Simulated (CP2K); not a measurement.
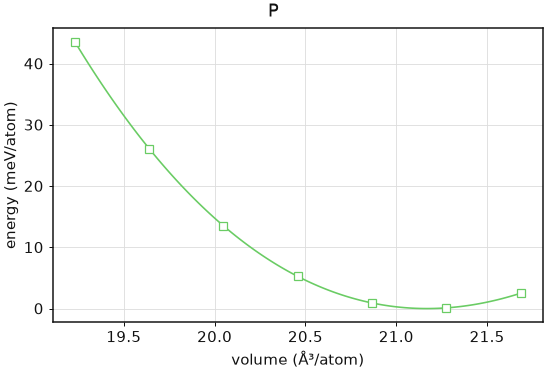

The figure shows the energy against volume for P, space group Cmce (No. 64).

Starting cell:
```
CELL_PARAMETERS angstrom
3.29549 0.00000 0.00000
0.00000 4.54364 0.00000
1.64774 0.00000 5.46504
ATOMIC_POSITIONS crystal
P 0.09586 0.58882 0.80829
P 0.90414 0.41118 0.19171
P 0.40414 0.08882 0.19171
P 0.59586 0.91118 0.80829
```

Calculation (CP2K 2026.2): DFT in Gaussian orbitals with a plane-wave density, no spin polarisation; energies at scaled volumes of the given cell, shape and fractions fixed, counted from the fit's minimum, third-order Birch-Murnaghan fit. Level: PBE.

- k mesh: 8×6×8
- occupations: Fermi–Dirac
- smearing width: 0.05 eV
- potentials: GTH PBE with UZH TZVP basis
- density cutoff: 6123 eV
- program settings: ngrids 5, basis sets P TZVP-MOLOPT-PBE-GTH-q5, cutoff ry 450 Ry, rel cutoff ry 60 Ry

From this curve and the settings, what does the calculation give for the pressure at the same points?

The pressure falls from 7.84 GPa at volume 19.23 Å³/atom to −1.52 GPa at 21.69 Å³/atom, and changes sign near 21.17 Å³/atom.

```csv
volume (Å³/atom),pressure (GPa)
19.23,7.84
19.64,5.85
20.05,4.06
20.46,2.44
20.87,0.98
21.28,-0.33
21.69,-1.52
```

Note: shape and atomic fractions are frozen while scaling, which makes layered, chain and framework solids too stiff.

Cost: the PBE equation of state behind this (4 atoms in its input) took 2.5 min of wall time on 3 threads of Intel Xeon Platinum 8488C (Sapphire Rapids). The host was shared with other jobs, which can slow a run.
